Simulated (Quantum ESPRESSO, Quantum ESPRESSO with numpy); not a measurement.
# RbBr: band edges, effective masses and transport, part 3 of 3

Wanted: the gap, valleys, effective masses and constant-relaxation-time transport of RbBr.

Quantum ESPRESSO 7.5; DFT PBE, scalar-relativistic, plane waves, PseudoDojo norm-conserving pseudopotentials.

So far, gap on the ground-state mesh (eV): step 2 (a first look on a coarse mesh) 4.36; step 3 (ground state) 4.37.

The database entry behind the starting cell differs from later determinations by our own check (about 0.5 % short), so it need not match the best structure at ambient conditions.

## 5. Curvature at the band edges

The curvature is taken from levels at small steps around each extremum, in 13 directions and at two step lengths.

Input file bands.in:

```
 &control
  verbosity = 'high'
    calculation='bands',
    prefix='x',
    outdir='./tmp',
    pseudo_dir='./pseudo',
 /
 &system
  nbnd = 16
    ibrav=0,
    nat=2,
    ntyp=2,
    ecutwfc=46.0,
    occupations='fixed',
 /
 &electrons
  diago_full_acc = .true.
  diago_thr_init = 1.0d-9
    conv_thr=1.0d-12,
    mixing_beta=0.7,
    electron_maxstep=100,
 /
ATOMIC_SPECIES
 Rb     85.4678  Rb.upf
 Br     79.9040  Br.upf
CELL_PARAMETERS angstrom
     0.000000000    3.427000000    3.427000000
     3.427000000    0.000000000    3.427000000
     3.427000000    3.427000000    0.000000000
ATOMIC_POSITIONS crystal
 Rb     0.000000000   0.000000000   0.000000000
 Br     0.500000000   0.500000000   0.500000000
K_POINTS crystal
 106
   0.000000000  0.000000000  0.000000000 1
   0.000000000  0.004363392  0.004363392 1
   0.004363392  0.000000000  0.004363392 1
   0.004363392  0.004363392  0.000000000 1
   0.003085384  0.003085384  0.006170768 1
  -0.003085384  0.003085384  0.000000000 1
   0.003085384  0.006170768  0.003085384 1
  -0.003085384  0.000000000  0.003085384 1
      [... 98 more points cut here ...]
```

Run with:

```
$ OMP_NUM_THREADS=1 mpirun -n 4 pw.x -nk 4 -in bands.in > bands.out
```

The program printed:

```text
[banner, memory and clock lines left out]
Program PWSCF v.7.5

     Atomic positions and unit cell read from directory:
     ./tmp/x.save/

     Message from routine setup:
     using ibrav=0 with symmetry is DISCOURAGED, use correct ibrav instead

     G-vector sticks info

     bravais-lattice index     =            0
     lattice parameter (alat)  =       9.1586  a.u.
     unit-cell volume          =     543.2114 (a.u.)^3
     number of atoms/cell      =            2
     number of atomic types    =            2
     number of electrons       =        16.00
     number of Kohn-Sham states=           16
     kinetic-energy cutoff     =      46.0000  Ry
     charge density cutoff     =     184.0000  Ry
     Exchange-correlation= PBE
                           (   1   4   3   4   0   0   0)

     celldm(1)=   9.158576  celldm(2)=   0.000000  celldm(3)=   0.000000
     celldm(4)=   0.000000  celldm(5)=   0.000000  celldm(6)=   0.000000

     crystal axes: (cart. coord. in units of alat)
               a(1) = (   0.000000   0.707107   0.707107 )
               a(2) = (   0.707107   0.000000   0.707107 )
               a(3) = (   0.707107   0.707107   0.000000 )

     reciprocal axes: (cart. coord. in units 2 pi/alat)
               b(1) = ( -0.707107  0.707107  0.707107 )
               b(2) = (  0.707107 -0.707107  0.707107 )
               b(3) = (  0.707107  0.707107 -0.707107 )

     PseudoPot. # 1 for Rb read from file:
     ./pseudo/Rb.upf
     Pseudo is Norm-conserving + core correction, Zval =  9.0
     Using radial grid of 2296 points,  7 beta functions with:
                l(1) =   0
                l(2) =   0
                l(3) =   1
                l(4) =   1
                l(5) =   2
                l(6) =   2
                l(7) =   3

     PseudoPot. # 2 for Br read from file:
     ./pseudo/Br.upf
     Pseudo is Norm-conserving + core correction, Zval =  7.0
     Using radial grid of 1098 points,  6 beta functions with:
                l(1) =   0
                l(2) =   0
                l(3) =   1
                l(4) =   1
                l(5) =   2
                l(6) =   2

     atomic species   valence    mass     pseudopotential
     Rb                9.00    85.46780     Rb( 1.00)
     Br                7.00    79.90400     Br( 1.00)

     48 Sym. Ops., with inversion, found

   Cartesian axes

     site n.     atom                  positions (alat units)
         1        Rb     tau(   1) = (   0.0000000   0.0000000   0.0000000  )
         2        Br     tau(   2) = (   0.7071068   0.7071068   0.7071068  )

   Crystallographic axes

     site n.     atom                  positions (cryst. coord.)
         1        Rb     tau(   1) = (  0.0000000  0.0000000  0.0000000  )
         2        Br     tau(   2) = (  0.5000000  0.5000000  0.5000000  )

     number of k points=   106
                       cart. coord. in units 2pi/alat
        k(    1) = (   0.0000000   0.0000000   0.0000000), wk =   0.0188679
        k(    2) = (   0.0061708  -0.0000000   0.0000000), wk =   0.0188679
        k(    3) = (  -0.0000000   0.0061708   0.0000000), wk =   0.0188679
        k(    4) = (  -0.0000000  -0.0000000   0.0061708), wk =   0.0188679
        k(    5) = (   0.0043634   0.0043634   0.0000000), wk =   0.0188679
        k(    6) = (   0.0043634  -0.0043634   0.0000000), wk =   0.0188679
        [...]

                       cryst. coord.
        k(    1) = (   0.0000000   0.0000000   0.0000000), wk =   0.0188679
        k(    2) = (   0.0000000   0.0043634   0.0043634), wk =   0.0188679
        k(    3) = (   0.0043634   0.0000000   0.0043634), wk =   0.0188679
        k(    4) = (   0.0043634   0.0043634  -0.0000000), wk =   0.0188679
        k(    5) = (   0.0030854   0.0030854   0.0061708), wk =   0.0188679
        k(    6) = (  -0.0030854   0.0030854  -0.0000000), wk =   0.0188679
        [...]

     Dense  grid:    22995 G-vectors     FFT dimensions: (  40,  40,  40)

     Dynamical RAM for                 wfc:       0.70 MB

     Dynamical RAM for     wfc (w. buffer):       0.70 MB

     Dynamical RAM for           str. fact:       0.70 MB

     Dynamical RAM for           local pot:       0.00 MB

     Dynamical RAM for          nlocal pot:       1.88 MB

     Dynamical RAM for                qrad:       4.07 MB

     Dynamical RAM for          rho,v,vnew:       2.52 MB

     Dynamical RAM for           G-vectors:       1.49 MB

     Dynamical RAM for          h,s,v(r/c):       0.05 MB

     Dynamical RAM for          <psi|beta>:       0.01 MB

     Dynamical RAM for                 psi:       1.40 MB

     Dynamical RAM for                hpsi:       1.40 MB

     Dynamical RAM for      wfcinit/wfcrot:       1.40 MB

     The potential is recalculated from file :
     ./tmp/x.save/charge-density

     Starting wfcs are    9 randomized atomic wfcs +    7 random wfcs

     Band Structure Calculation
     Davidson diagonalization with overlap

     Computing kpt #:     1  of    27 on this pool

     Computing kpt #:     2  of    27 on this pool

     Computing kpt #:     3  of    27 on this pool

     Computing kpt #:     4  of    27 on this pool

     Computing kpt #:     5  of    27 on this pool
     c_bands:  1 eigenvalues not converged

     Computing kpt #:     6  of    27 on this pool

     Computing kpt #:     7  of    27 on this pool
     c_bands:  1 eigenvalues not converged

     Computing kpt #:     8  of    27 on this pool

     Computing kpt #:     9  of    27 on this pool
     c_bands:  1 eigenvalues not converged

     Computing kpt #:    10  of    27 on this pool

     Computing kpt #:    11  of    27 on this pool

     Computing kpt #:    12  of    27 on this pool

     Computing kpt #:    13  of    27 on this pool

     Computing kpt #:    14  of    27 on this pool

     Computing kpt #:    15  of    27 on this pool

     Computing kpt #:    16  of    27 on this pool

[...]
c_bands:  1 eigenvalues not converged

[...]
c_bands:  1 eigenvalues not converged

     Computing kpt #:    20  of    27 on this pool

     Computing kpt #:    21  of    27 on this pool

     Computing kpt #:    22  of    27 on this pool

     Computing kpt #:    23  of    27 on this pool

     Computing kpt #:    24  of    27 on this pool

     Computing kpt #:    25  of    27 on this pool

     Computing kpt #:    26  of    27 on this pool

     Computing kpt #:    27  of    27 on this pool

     ethr =  1.00E-09,  avg # of iterations = 85.4

     End of band structure calculation

          k = 0.0000 0.0000 0.0000 (  2837 PWs)   bands (ev):

   -23.1535 -10.9148  -7.2250  -7.2250  -7.2250   1.2674   1.2674   1.2674
     5.6329   8.5547   8.5547   8.5547   9.4438   9.4438  12.2329  17.1057

          k = 0.0062-0.0000 0.0000 (  2837 PWs)   bands (ev):

   -23.1535 -10.9148  -7.2250  -7.2250  -7.2249   1.2669   1.2673   1.2673
     5.6336   8.5541   8.5552   8.5552   9.4440   9.4444  12.2339  17.0957

          k =-0.0000 0.0062 0.0000 (  2837 PWs)   bands (ev):

   -23.1535 -10.9148  -7.2250  -7.2250  -7.2249   1.2669   1.2673   1.2673
     5.6336   8.5541   8.5552   8.5552   9.4440   9.4444  12.2339  17.0957

          k =-0.0000-0.0000 0.0062 (  2837 PWs)   bands (ev):

   -23.1535 -10.9148  -7.2250  -7.2250  -7.2249   1.2669   1.2673   1.2673
     5.6336   8.5541   8.5552   8.5552   9.4440   9.4444  12.2339  17.0957

     [... levels at further points cut ...]
          k = 0.0134-0.0134-0.0134 (  2819 PWs)   bands (ev):

   -23.1535 -10.9149  -7.2250  -7.2250  -7.2248   1.2627   1.2660   1.2660
     5.6421   8.5517   8.5590   8.5590   9.4492   9.4492  12.2473  16.9735

     XML data file, pseudopotentials, collected wavefunctions
```

Elapsed: 11 s, on 4 MPI ranks of Intel Xeon Platinum 8559C (Emerald Rapids), shared host; peak memory 0.08 GiB.

This step gave:

* gap: 4.365 eV
* least direct gap at the extrema: 4.365 eV

Principal masses from central differences at 0.008 and 0.03 1/Å; none where several bands meet, where no mass tensor could be fitted or where the gap at the point is too small for a parabola; 0.04 and 0.08 1/Å away from Γ, extrapolated to zero step, since the plane-wave count jumps with k. Band extrema:

| band | point | k1 | k2 | k3 | valleys in the zone | degeneracy | E - E_VBM (eV) | direct gap there (eV) | m1 (m_e) | m2 (m_e) | m3 (m_e) | DOS mass of one valley (m_e) | conductivity mass (m_e) | non-parabolicity (1/eV) |
| --- | --- | --- | --- | --- | --- | --- | --- | --- | --- | --- | --- | --- | --- | --- |
| conduction | Γ | 0 | 0 | 0 | 1 | 1 | 4.365 | 4.365 | 0.372 | 0.372 | 0.372 | 0.372 | 0.372 | - |
| valence | Γ | 0 | 0 | 0 | 1 | 3 | 0 | 4.365 | - | - | - | - | - | - |

Cartesian directions of the cell. Directional masses, by row:

| band | point | branch from the edge | offset from the edge (eV) | m along 100 (m_e) | m along 010 (m_e) | m along 001 (m_e) | m along 110 (m_e) | m along 101 (m_e) | m along 011 (m_e) | m along 111 (m_e) |
| --- | --- | --- | --- | --- | --- | --- | --- | --- | --- | --- |
| conduction | Γ | 1 | 0 | 0.372 | 0.372 | 0.372 | 0.372 | 0.372 | 0.372 | 0.372 |
| valence | Γ | 1 | 0 | 5.36 | 5.36 | 5.36 | 5.35 | 5.35 | 5.35 | 2.52 |
| valence | Γ | 2 | 0 | 5.36 | 5.36 | 5.36 | 2 | 2 | 2 | 2.52 |
| valence | Γ | 3 | 0 | 0.556 | 0.556 | 0.556 | 0.676 | 0.676 | 0.676 | 0.727 |

Band alignment, in eV, zero at the valence-band maximum:

|  | energy (eV) |
| --- | --- |
| conduction Γ | 4.37 |
| valence Γ | 0.00 |
| valence Γ | 0.00 |
| valence Γ | 0.00 |

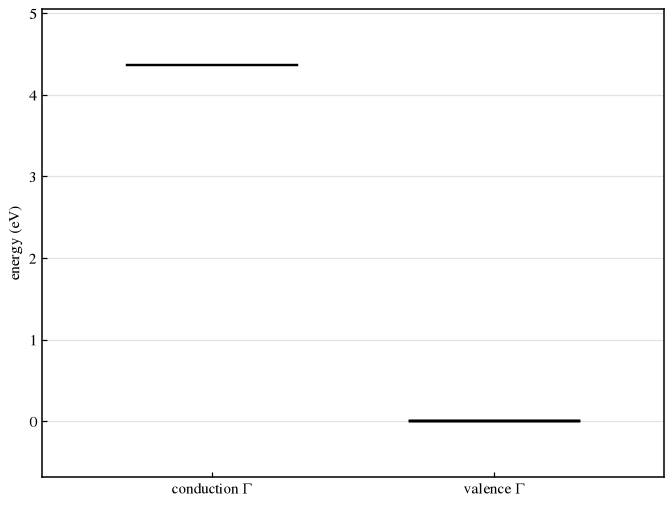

Band alignment.

The refined gap is 4.365 eV, within a few meV of the value on the ground-state mesh. The valence top is threefold here, which spin–orbit coupling would split.

## 6. Transport from the interpolated bands

Boltzmann transport with one relaxation time: doping only moves the chemical potential, and τ drops out of the Seebeck and Hall coefficients.

This step: DFT PBE, scalar-relativistic, plane waves, PseudoDojo norm-conserving pseudopotentials (Quantum ESPRESSO with numpy post-processing).

This step gave:

```
hole density-of-states mass at 300 K     : 6.77 m_e, all valleys
electron density-of-states mass at 300 K : 0.378 m_e, all valleys; rough where light
gap used                                 : 4.365 eV
```

Rigid bands, constant relaxation time; rows that the mesh does not resolve are left out; x, y and z agree. Transport, by row, the first 40 of 48 rows:

| T (K) | doping (cm^-3, + holes) | mu - E_VBM (eV) | S x (uV/K) | sigma/tau x (1/(Ω m s)) | kappa_e/tau x (W/(m K s)) | S² sigma/tau x (W/(m K² s)) | R_H, B along z (cm³/C) | Lorenz number (1e-8 V²/K²) | conductivity mass (m_e) | minority/majority carriers | mean S with tau ~ 1/DOS (uV/K) |
| --- | --- | --- | --- | --- | --- | --- | --- | --- | --- | --- | --- |
| 300 | -1.00e21 | 5.17 | -13 | 5.23e19 | 3.81e14 | 8.83e9 | -0.00616 | 2.43 | 0.539 | 6.10e-88 | -4.2 |
| 300 | -3.00e20 | 4.762 | -26.9 | 1.88e19 | 1.36e14 | 1.36e10 | -0.0207 | 2.41 | 0.451 | 1.50e-80 | -14 |
| 300 | -1.00e20 | 4.563 | -52.6 | 6.86e18 | 4.77e13 | 1.90e10 | -0.0623 | 2.32 | 0.411 | 9.60e-77 | -32.3 |
| 300 | -3.00e19 | 4.451 | -107.7 | 2.15e18 | 1.37e13 | 2.50e10 | -0.208 | 2.12 | 0.393 | 2.50e-74 | -77 |
| 300 | -1.00e19 | 4.394 | -181.4 | 7.28e17 | 4.29e12 | 2.40e10 | -0.624 | 1.96 | 0.387 | 6.60e-73 | -144.8 |
| 300 | -3.00e18 | 4.353 | -276.5 | 2.20e17 | 1.24e12 | 1.68e10 | -2.08 | 1.89 | 0.385 | 1.10e-71 | -235.1 |
| 300 | -1.00e18 | 4.322 | -368.4 | 7.34e16 | 4.10e11 | 9.96e9 | -6.23 | 1.86 | 0.384 | 1.10e-70 | -325.2 |
| 300 | -1.00e17 | 4.261 | -565.6 | 7.34e15 | 4.07e10 | 2.35e9 | -62.3 | 1.85 | 0.384 | 1.20e-68 | -521.5 |
| 300 | 1.00e17 | 0.217 | 942.6 | 9.46e14 | 5.32e9 | 8.41e8 | 68.7 | 1.87 | 2.98 | 1.20e-68 | 879.6 |
| 300 | 1.00e18 | 0.1575 | 744.2 | 9.46e15 | 5.32e10 | 5.24e9 | 6.87 | 1.87 | 2.98 | 1.20e-70 | 681.2 |
| 300 | 3.00e18 | 0.129 | 649.6 | 2.84e16 | 1.59e11 | 1.20e10 | 2.29 | 1.87 | 2.98 | 1.30e-71 | 586.6 |
| 300 | 1.00e19 | 0.0978 | 546 | 9.45e16 | 5.32e11 | 2.82e10 | 0.687 | 1.87 | 2.98 | 1.20e-72 | 483 |
| 300 | 3.00e19 | 0.069 | 451.8 | 2.83e17 | 1.60e12 | 5.78e10 | 0.229 | 1.88 | 2.98 | 1.30e-73 | 388.8 |
| 300 | 1.00e20 | 0.0366 | 349.5 | 9.40e17 | 5.34e12 | 1.15e11 | 0.0686 | 1.89 | 3 | 1.10e-74 | 286.8 |
| 300 | 3.00e20 | 0.0047 | 259 | 2.78e18 | 1.61e13 | 1.87e11 | 0.0229 | 1.93 | 3.04 | 1.10e-75 | 196.6 |
| 300 | 1.00e21 | -0.0376 | 169.2 | 8.87e18 | 5.41e13 | 2.54e11 | 0.00691 | 2.03 | 3.18 | 6.30e-77 | 106.3 |
| 600 | -1.00e21 | 5.166 | -26.2 | 5.20e19 | 7.53e14 | 3.56e10 | -0.00617 | 2.41 | 0.541 | 6.50e-44 | -8.7 |
| 600 | -3.00e20 | 4.756 | -53.4 | 1.86e19 | 2.59e14 | 5.31e10 | -0.0208 | 2.32 | 0.454 | 6.10e-40 | -28.3 |
| 600 | -1.00e20 | 4.552 | -99.9 | 6.74e18 | 8.65e13 | 6.73e10 | -0.0624 | 2.14 | 0.418 | 9.40e-38 | -65.7 |
| 600 | -3.00e19 | 4.426 | -178.2 | 2.10e18 | 2.47e13 | 6.68e10 | -0.208 | 1.96 | 0.402 | 3.60e-36 | -137.3 |
| 600 | -1.00e19 | 4.349 | -264.1 | 7.09e17 | 7.99e12 | 4.94e10 | -0.624 | 1.88 | 0.398 | 4.80e-35 | -220.2 |
| 600 | -3.00e18 | 4.279 | -364.6 | 2.14e17 | 2.37e12 | 2.84e10 | -2.08 | 1.85 | 0.396 | 6.10e-34 | -319.2 |
| 600 | -1.00e18 | 4.221 | -458.3 | 7.13e16 | 7.85e11 | 1.50e10 | -6.24 | 1.84 | 0.395 | 5.80e-33 | -412.4 |
| 600 | -1.00e17 | 4.1 | -656.3 | 7.13e15 | 7.84e10 | 3.07e9 | -62.4 | 1.83 | 0.395 | 5.90e-31 | -610.2 |
| 600 | 1.00e17 | 0.5013 | 1043 | 7.33e14 | 6.20e9 | 7.98e8 | 77.4 | 1.41 | 3.84 | 5.90e-31 | 973 |
| 600 | 1.00e18 | 0.3822 | 844.9 | 7.33e15 | 6.20e10 | 5.23e9 | 7.74 | 1.41 | 3.85 | 5.90e-33 | 774.6 |
| 600 | 3.00e18 | 0.3254 | 750.2 | 2.20e16 | 1.86e11 | 1.24e10 | 2.58 | 1.41 | 3.85 | 6.50e-34 | 679.9 |
| 600 | 1.00e19 | 0.2631 | 646.5 | 7.32e16 | 6.19e11 | 3.06e10 | 0.774 | 1.41 | 3.85 | 5.90e-35 | 576.2 |
| 600 | 3.00e19 | 0.2061 | 552 | 2.20e17 | 1.86e12 | 6.69e10 | 0.258 | 1.41 | 3.85 | 6.50e-36 | 481.7 |
| 600 | 1.00e20 | 0.1432 | 448.7 | 7.29e17 | 6.17e12 | 1.47e11 | 0.0775 | 1.41 | 3.86 | 5.80e-37 | 378.5 |
| 600 | 3.00e20 | 0.0847 | 355.3 | 2.17e18 | 1.83e13 | 2.74e11 | 0.0259 | 1.41 | 3.9 | 6.20e-38 | 285.5 |
| 600 | 1.00e21 | 0.0168 | 255.9 | 6.99e18 | 5.87e13 | 4.58e11 | 0.00788 | 1.4 | 4.03 | 5.00e-39 | 187.1 |
| 900 | -1.00e21 | 5.16 | -39.4 | 5.17e19 | 1.11e15 | 8.04e10 | -0.00618 | 2.38 | 0.545 | 4.60e-29 | -12.9 |
| 900 | -3.00e20 | 4.745 | -78.4 | 1.84e19 | 3.66e14 | 1.13e11 | -0.0208 | 2.21 | 0.46 | 3.20e-26 | -43.8 |
| 900 | -1.00e20 | 4.532 | -138.5 | 6.60e18 | 1.21e14 | 1.27e11 | -0.0625 | 2.03 | 0.427 | 1.50e-24 | -96.4 |
| 900 | -3.00e19 | 4.386 | -226.3 | 2.04e18 | 3.50e13 | 1.05e11 | -0.208 | 1.9 | 0.414 | 3.30e-23 | -179.9 |
| 900 | -1.00e19 | 4.284 | -315.9 | 6.88e17 | 1.15e13 | 6.86e10 | -0.625 | 1.85 | 0.41 | 3.70e-22 | -267.8 |
| 900 | -3.00e18 | 4.185 | -417.8 | 2.07e17 | 3.42e12 | 3.61e10 | -2.08 | 1.84 | 0.408 | 4.40e-21 | -369 |
| 900 | -1.00e18 | 4.098 | -511.9 | 6.91e16 | 1.14e12 | 1.81e10 | -6.25 | 1.83 | 0.408 | 4.00e-20 | -462.9 |
| 900 | -1.00e17 | 3.919 | -710.1 | 6.91e15 | 1.14e11 | 3.49e9 | -62.5 | 1.83 | 0.408 | 4.10e-18 | -661 |

Mean of the diagonal. The Seebeck coefficient by p-type doping:

| p-type doping (cm^-3) | 300 K (μV/K) | 600 K (μV/K) | 900 K (μV/K) |
| --- | --- | --- | --- |
| 1.0e17 | 943 | 1043 | 1087 |
| 1.0e18 | 744 | 845 | 889 |
| 3.0e18 | 650 | 750 | 794 |
| 1.0e19 | 546 | 646 | 690 |
| 3.0e19 | 452 | 552 | 596 |
| 1.0e20 | 350 | 449 | 492 |
| 3.0e20 | 259 | 355 | 398 |
| 1.0e21 | 169 | 256 | 296 |

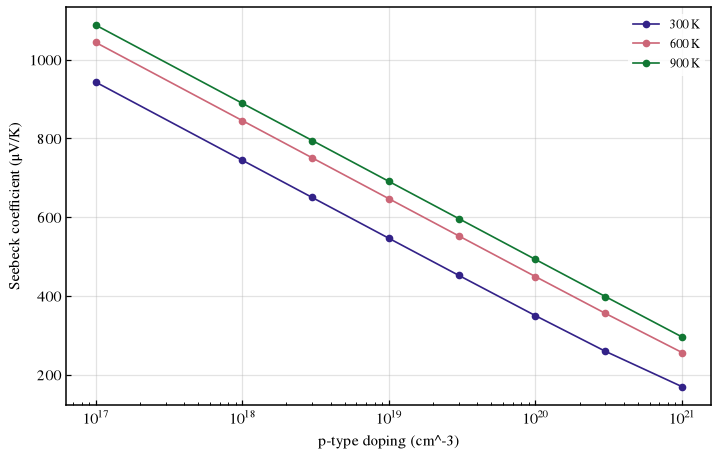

Seebeck coefficient, plotted against p-type doping.

The density of states has structure finer than the step of the table below, so its rows give means over 0.25 eV, whole bins alone (the curve runs from -1.5 to 5.86 eV). Peaks (eV: height): -0.660: 5.78, -0.340: 28.6.

The density of states by energy, zero at the valence-band maximum; means over each step:

| energy (eV) | density of states (states/eV/cell) |
| --- | --- |
| -1.25 | 0 |
| -1.00 | 0.462 |
| -0.75 | 4.26 |
| -0.50 | 3.85 |
| -0.25 | 14.0 |
| 0.00 | 1.48 |
| 0.25 | 0 |
| 0.50 | 0 |
| 0.75 | 0 |
| 1.00 | 0 |
| 1.25 | 0 |
| 1.50 | 0 |
| 1.75 | 0 |
| 2.00 | 0 |
| 2.25 | 0 |
| 2.50 | 0 |
| 2.75 | 0 |
| 3.00 | 0 |
| 3.25 | 0 |
| 3.50 | 0 |
| 3.75 | 0 |
| 4.00 | 0 |
| 4.25 | 9.1e-4 |
| 4.50 | 0.0469 |
| 4.75 | 0.0974 |
| 5.00 | 0.145 |
| 5.25 | 0.196 |
| 5.50 | 0.264 |

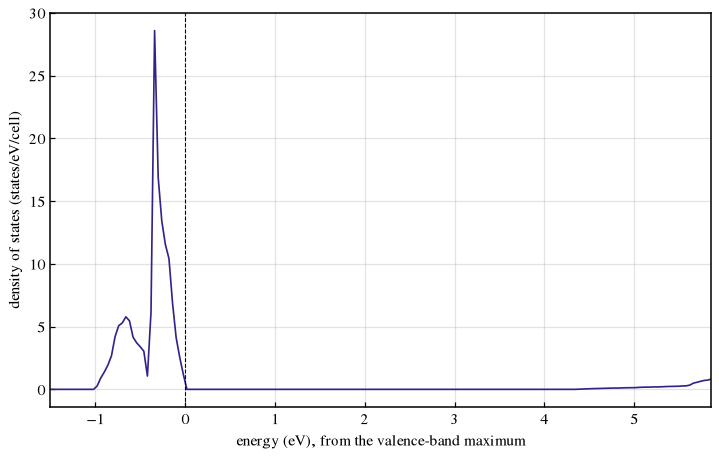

Density of states, plotted against energy.

Settings: bands on 16×16×16 points, 940 star functions (5 a point), sums on 99×99×99; no shift of the gap.

The thermal density-of-states mass of electrons, 0.38 mₑ, agrees with 0.37 mₑ from the curvature and the valley count.

## 7. Summary of results

| Property | Result |
| --- | --- |
| gap | 4.365 eV, direct |
| valence-band maximum | Γ |
| conduction-band minimum | Γ |
| electron masses (mₑ) | 0.372, 0.372, 0.372 |
| hole masses along [100], from the top branch down (mₑ) | 5.36, 5.36, 0.556 |
| hole masses along [111], from the top branch down (mₑ) | 2.52, 2.52, 0.727 |
| Seebeck coefficient at 300 K, n-type 1e19 cm⁻³ (x, y, z) | -181, -181, -181 µV/K |
| Seebeck coefficient at 300 K, p-type 1e19 cm⁻³ (x, y, z) | 546, 546, 546 µV/K |

RbBr has a direct gap of 4.37 eV at this level, from Γ to Γ, with conductivity masses of 0.37 mₑ (from the curvature) for electrons and 3.0 mₑ (thermal average) for holes. The conduction valley is nearly isotropic. The valence top is 3-fold degenerate, so holes have several branches whose masses depend on direction. Spin–orbit coupling, left out here, would split a branch off, which lowers the hole density of states and the p-type Seebeck coefficient. At 1e20 cm⁻³ and 300 K the power factor over τ is larger for holes, by a factor of 6.1; equal relaxation times are assumed, which favours heavy bands. Between 1e17 and 1e18 cm⁻³ the Seebeck coefficient of holes falls by 198 µV/K, the (k/e) ln 10 = 198 µV/K a decade of a non-degenerate gas. Holes in wide-gap halides tend to trap themselves and hop, and such crystals are hard to dope, so the p-type rows are formal. Semilocal functionals usually give gaps that are too small, and light masses that are too light along with them. Spin–orbit coupling is left out, which can shift and split bands of the heavier elements.

[Launcher and loader lines and one remark on files are left out of these logs.]

[Logs are printed without paths, hosts, clocks, repeated set-up lines and the standing remarks that a program may print on its own settings, such as how far it seeks lower states.]

[Hosts, paths, dates, database ids (printed as entryN), source tags and the programs' standing remarks are cut or masked in the printed files.]
